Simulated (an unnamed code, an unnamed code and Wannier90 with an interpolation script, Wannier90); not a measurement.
# G0W0 band structure of ZnCl2 (P4_2/nmc), part 2 of 3

Wanted: quasiparticle gap and band widths of ZnCl2 (P4_2/nmc) over the whole zone.

unnamed code; LDA, Wannier functions and G0W0, plane waves, PAW. Known limits of the many-body steps: not at the basis limit; d shell near the gap, gap tends to lie low; coarse k mesh.

So far. Step 2 (LDA bands): The gap is direct, at Γ.

The database entry behind the starting cell has ideal inner coordinates that were not refined, so it need not match the best structure at ambient conditions.

### 4. Wannier functions by Wannier90 (Cl:3p Zn:4s) on 8×8×4

Localised functions give a small Hamiltonian that interpolates between mesh points at no cost.

This step: maximally localised Wannier functions from the overlaps of LDA states (plane waves, PAW).

File w.win:

```
num_iter = 1200
conv_tol = 1.0e-8
conv_window = 5
dis_num_iter = 4000
dis_conv_tol = 1.0e-8
dis_mix_ratio = 0.7
write_hr = true
use_ws_distance = false
num_print_cycles = 50
! dft wannier90 interface
! projections by site (counted from 0) and shell: 2 3P, 3 3P, 4 3P, 5 3P, 0 4S, 1 4S
! states of the run's bands (counted from 1): 1-32
num_bands = 32
num_wann  = 14
dis_win_min = -2.92
dis_win_max = 8.75
dis_froz_min = -2.92
dis_froz_max = 5.7
guiding_centres = true

begin unit_cell_cart
Ang
                      3.7                      0.0                      0.0
                      0.0                      3.7                      0.0
                      0.0                      0.0                    10.67
end unit_cell_cart

begin atoms_frac
Zn                       0.0                      0.0                      0.0
Zn                       0.5                      0.5                      0.5
Cl                       0.0                      0.5                    0.125
Cl                       0.0                      0.5                    0.625
Cl                       0.5                      0.0                    0.375
Cl                       0.5                      0.0                    0.875
end atoms_frac

mp_grid = 8 8 4

[... the mesh's points ...]
```

Command:

```
OMP_NUM_THREADS=1 mpirun -n 4 wannier90.x w > wannier90.x.log
```

The program printed:

```text
TEM
                                    ------

                              Lattice Vectors (Ang)
                    a_1     3.700000   0.000000   0.000000
                    a_2     0.000000   3.700000   0.000000
                    a_3     0.000000   0.000000  10.670000

                   Unit Cell Volume:     146.07230  (Ang^3)

                        Reciprocal-Space Vectors (Ang^-1)
                    b_1     1.698158   0.000000   0.000000
                    b_2     0.000000   1.698158   0.000000
                    b_3     0.000000   0.000000   0.588865

 *----------------------------------------------------------------------------*
 |   Site       Fractional Coordinate          Cartesian Coordinate (Ang)     |
 +----------------------------------------------------------------------------+
 | zn   1   0.00000   0.00000   0.00000   |    0.00000   0.00000   0.00000    |
 | zn   2   0.50000   0.50000   0.50000   |    1.85000   1.85000   5.33500    |
 | cl   1   0.00000   0.50000   0.12500   |    0.00000   1.85000   1.33375    |
 | cl   2   0.00000   0.50000   0.62500   |    0.00000   1.85000   6.66875    |
 | cl   3   0.50000   0.00000   0.37500   |    1.85000   0.00000   4.00125    |
 | cl   4   0.50000   0.00000   0.87500   |    1.85000   0.00000   9.33625    |
 *----------------------------------------------------------------------------*
                                ------------
                                K-POINT GRID
                                ------------

             Grid size =  8 x  8 x  4      Total points =  256

 *---------------------------------- MAIN ------------------------------------*
 |  Number of Wannier Functions               :                14             |
 |  Number of Objective Wannier Functions     :                14             |
 |  Number of input Bloch states              :                32             |
 |  Output verbosity (1=low, 5=high)          :                 1             |
 |  Timing Level (1=low, 5=high)              :                 1             |
 |  Optimisation (0=memory, 3=speed)          :                 3             |
 |  Length Unit                               :               Ang             |
 |  Post-processing setup (write *.nnkp)      :                 F             |
 |  Using Gamma-only branch of algorithms     :                 F             |
 *----------------------------------------------------------------------------*
 *------------------------------- WANNIERISE ---------------------------------*
 |  Total number of iterations                :              1200             |
 |  Number of CG steps before reset           :                 5             |
 |  Trial step length for line search         :             2.000             |
 |  Convergence tolerence                     :         0.100E-07             |
 |  Convergence window                        :                 5             |
 |  Iterations between writing output         :                50             |
 |  Iterations between backing up to disk     :               100             |
 |  Write r^2_nm to file                      :                 F             |
 |  Write xyz WF centres to file              :                 F             |
 |  Write on-site energies <0n|H|0n> to file  :                 F             |
 |  Use guiding centre to control phases      :                 T             |
 |  Use phases for initial projections        :                 F             |
 |  Iterations before starting guiding centres:                 0             |
 |  Iterations between using guiding centres  :                 1             |
 *----------------------------------------------------------------------------*
 *------------------------------- DISENTANGLE --------------------------------*
 |  Using band disentanglement                :                 T             |
 |  Total number of iterations                :              4000             |
 |  Mixing ratio                              :             0.700             |
 |  Convergence tolerence                     :         1.000E-08             |
 |  Convergence window                        :                 3             |
 *----------------------------------------------------------------------------*
 *-------------------------------- PLOTTING ----------------------------------*
 |  Plotting Hamiltonian in WF basis          :                 T             |
 *----------------------------------------------------------------------------*

 *---------------------------------- K-MESH ----------------------------------*
 +----------------------------------------------------------------------------+
 |                    Distance to Nearest-Neighbour Shells                    |
 |                    ------------------------------------                    |
 |          Shell             Distance (Ang^-1)          Multiplicity         |
 |          -----             -----------------          ------------         |
 |             1                   0.147216                      2            |
 |             2                   0.212270                      4            |
 |             3                   0.258324                      8            |
 |             4                   0.294432                      2            |
[...]
Starting a new Wannier90 calculation ...

 Reading overlaps from w.mmn    : dft wannier90 interface

 Reading projections from w.amn : dft wannier90 interface

 *------------------------------- DISENTANGLE --------------------------------*
 +----------------------------------------------------------------------------+
 |                              Energy  Windows                               |
 |                              ---------------                               |
 |                   Outer:   -2.92000  to    8.75000  (eV)                   |
 |                   Inner:   -2.92000  to    5.70000  (eV)                   |
 +----------------------------------------------------------------------------+
   Number of target bands to extract:   14

                   Unitarised projection of Wannier functions
                   ------------------------------------------
   A_mn = <psi_m|g_n> --> S = A.A^+ --> U = S^-1/2.A
   In dis_project... done
   Using an inner window (linner = T)
   In dis_proj_froz... done

                   Extraction of optimally-connected subspace
                   ------------------------------------------
 +---------------------------------------------------------------------+<-- DIS
 |  Iter     Omega_I(i-1)      Omega_I(i)      Delta (frac.)           |<-- DIS
 +---------------------------------------------------------------------+<-- DIS
       1      31.80449504      31.39358312       1.309E-02              <-- DIS
       2      31.48248668      31.27838180       6.525E-03              <-- DIS
       3      31.32948707      31.23045570       3.171E-03              <-- DIS

             <<<      Delta < 1.000E-08  over  3 iterations     >>>
             <<< Disentanglement convergence criteria satisfied >>>

        Final Omega_I    31.18387810 (Ang^2)

 +----------------------------------------------------------------------------+

 Writing checkpoint file w.chk... done

 *------------------------------- WANNIERISE ---------------------------------*
 +--------------------------------------------------------------------+<-- CONV
 | Iter  Delta Spread     RMS Gradient      Spread (Ang^2)            |<-- CONV
 +--------------------------------------------------------------------+<-- CONV

 ------------------------------------------------------------------------------
 Initial State
  WF centre and spread    1  ( -0.000000,  1.850000,  1.276791 )     1.86749111
  WF centre and spread    2  ( -0.000000,  1.850000,  1.257392 )     1.45232680
  WF centre and spread    3  ( -0.000000,  1.850000,  1.036821 )     2.76053445
  WF centre and spread    4  ( -0.000000,  1.850000,  6.611791 )     1.86749111
  WF centre and spread    5  ( -0.000000,  1.850000,  6.371821 )     2.76053445
  WF centre and spread    6  ( -0.000000,  1.850000,  6.592392 )     1.45232680
  WF centre and spread    7  (  1.850000, -0.000000,  4.058209 )     1.86749111
  WF centre and spread    8  (  1.850000,  0.000000,  4.077608 )     1.45232680
  WF centre and spread    9  (  1.850000,  0.000000,  4.298179 )     2.76053445
  WF centre and spread   10  (  1.850000, -0.000000,  9.393209 )     1.86749111
[...]
Sum of centres and spreads ( 12.950000, 12.950000, 69.355000 )    32.34451185

      0     0.323E+02     0.0000000000       32.3445118510       0.17  <-- CONV
        O_D=      0.1015830 O_OD=      1.0590508 O_TOT=     32.3445119 <-- SPRD
 ------------------------------------------------------------------------------
 Cycle:      1
[...]
Sum of centres and spreads ( 12.950000, 12.950000, 69.355000 )    32.21553374

      1    -0.129E+00     0.3079509802       32.2155337421       0.18  <-- CONV
        O_D=      0.1056669 O_OD=      0.9259887 O_TOT=     32.2155337 <-- SPRD
 Delta: O_D=  0.4083910E-02 O_OD= -0.1330620E+00 O_TOT= -0.1289781E+00 <-- DLTA
 ------------------------------------------------------------------------------
 Cycle:     50
[...]
Sum of centres and spreads ( 12.950000, 12.950000, 69.355000 )    32.08567807

     50    -0.245E-07     0.0001866601       32.0856780674       0.78  <-- CONV
        O_D=      0.1083154 O_OD=      0.7934846 O_TOT=     32.0856781 <-- SPRD
 Delta: O_D=  0.1986066E-06 O_OD= -0.2230771E-06 O_TOT= -0.2447055E-07 <-- DLTA
 ------------------------------------------------------------------------------

             <<<     Delta < 1.000E-08  over  5 iterations     >>>
             <<< Wannierisation convergence criteria satisfied >>>

 Final State
[...]
WF centre and spread   10  (  1.850000, -0.000000,  9.396697 )     1.84472424
  WF centre and spread   11  (  1.850000,  0.000000,  9.631343 )     2.71804593
  WF centre and spread   12  (  1.850000,  0.000000,  9.413288 )     1.44603042
  WF centre and spread   13  (  0.000000, -0.000000, -0.000000 )     4.02523784
  WF centre and spread   14  (  1.850000,  1.850000,  5.335000 )     4.02523784
  Sum of centres and spreads ( 12.950000, 12.950000, 69.355000 )    32.08567803

         Spreads (Ang^2)       Omega I      =    31.183878104
        ================       Omega D      =     0.108316437
                               Omega OD     =     0.793483493
    Final Spread (Ang^2)       Omega Total  =    32.085678035
 ------------------------------------------------------------------------------

 Writing checkpoint file w.chk... done

 *---------------------------------------------------------------------------*
 |                               PLOTTING                                    |
 *---------------------------------------------------------------------------*

 All done: wannier90 exiting
```

This step gave:

```yaml
gauge_invariant_spread: 31.18 Å²
diagonal_spread: 0.1083 Å²
off_diagonal_spread: 0.7935 Å²
total_spread: 32.09 Å²
disentanglement_steps: 31
r_m_s_interpolation_error: 5.93e-4 eV
r_m_s_error_near_the_gap: 2.98e-4 eV
```

Near the gap the model misses directly solved bands by 0.3 meV r.m.s. and by 8 meV at most in the window tested. This tests the starting bands, not the corrections carried with them.

Wannier functions, by row:

```
function  x (Å)  y (Å)  z (Å)  spread (Å²)  nearest atom  distance (Å)
       1      0   1.85  1.273        1.845           Cl3          0.06
       2      0   1.85  1.257        1.446           Cl3         0.077
       3      0   1.85  1.039        2.718           Cl3         0.295
       4      0   1.85  6.608        1.845           Cl4          0.06
       5      0   1.85  6.374        2.718           Cl4         0.295
       6      0   1.85  6.592        1.446           Cl4         0.077
       7   1.85      0  4.062        1.845           Cl5          0.06
       8   1.85      0  4.078        1.446           Cl5         0.077
       9   1.85      0  4.296        2.718           Cl5         0.295
      10   1.85      0  9.397        1.845           Cl6          0.06
      11   1.85      0  9.631        2.718           Cl6         0.295
      12   1.85      0  9.413        1.446           Cl6         0.077
      13      0      0      0        4.025           Zn1             0
      14   1.85   1.85  5.335        4.025           Zn2             0
```

Frozen up to 4.11 eV; above it the model need not follow the bands. The electronic bands at the labelled points (eV, zero at the valence-band top):

```
    point  band 23  band 24  band 25  band 26  band 27  band 28
        Γ    -0.32    -0.12     0.00     0.00     3.51     4.82
        X    -0.57    -0.57    -0.19    -0.19     4.99     4.99
        M    -1.55    -1.55    -1.09    -1.09     6.10     6.10
        Γ    -0.32    -0.12     0.00     0.00     3.51     4.82
        Z    -0.22    -0.22    -0.07    -0.07     4.17     4.17
        R    -0.82    -0.82    -0.19    -0.19     5.05     5.05
        A    -1.49    -1.49    -1.15    -1.15     6.15     6.15
        Z    -0.22    -0.22    -0.07    -0.07     4.17     4.17
jump to X    -0.57    -0.57    -0.19    -0.19     4.99     4.99
        R    -0.82    -0.82    -0.19    -0.19     5.05     5.05
jump to M    -1.55    -1.55    -1.09    -1.09     6.10     6.10
        A    -1.49    -1.49    -1.15    -1.15     6.15     6.15
```

The same for Kohn-Sham, solved directly:

```
point  band 23  band 24  band 25  band 26  band 27  band 28
    Γ    -0.32    -0.12     0.00     0.00     3.51     4.82
    X    -0.57    -0.57    -0.19    -0.19     4.99     4.99
    M    -1.55    -1.55    -1.09    -1.09     5.99     5.99
    Γ    -0.32    -0.12     0.00     0.00     3.51     4.82
    Z    -0.22    -0.22    -0.07    -0.07     4.16     4.16
    R    -0.82    -0.82    -0.19    -0.19     5.05     5.05
    A    -1.49    -1.49    -1.15    -1.15     6.15     6.15
    Z    -0.22    -0.22    -0.07    -0.07     4.16     4.16
    X    -0.57    -0.57    -0.19    -0.19     4.99     4.99
    R    -0.82    -0.82    -0.19    -0.19     5.05     5.05
    M    -1.55    -1.55    -1.09    -1.09     5.99     5.99
    A    -1.49    -1.49    -1.15    -1.15     6.15     6.15
```

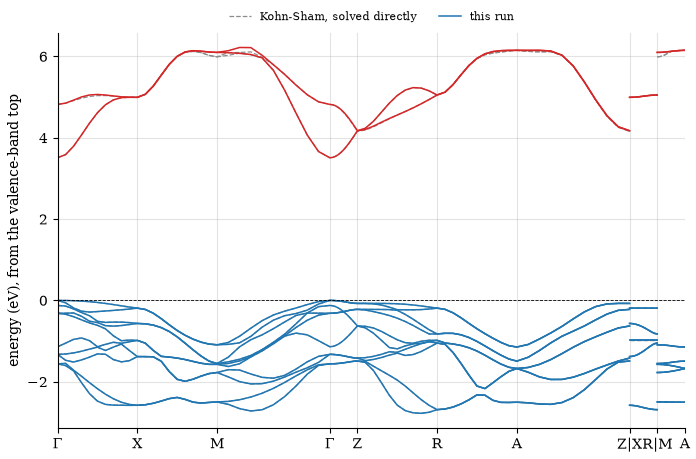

Electronic bands along the path; lines of filled and empty bands in two colours; dashed: Kohn-Sham, solved directly.

(Continued in part 3 of 3.)

[Paths, hosts, dates, memory and timing lines, banners, echoed tables and standing remarks are left out of the program output.]

[Logs are printed without paths, hosts, clocks, repeated set-up lines and the standing remarks that a program may print on its own settings, such as how far it seeks lower states.]

[Runs of the session that timed out or met a known fault of the program may be left out.]

[Hosts, paths, dates, database ids (printed as entryN), source tags and the programs' standing remarks are cut or masked in the printed files.]
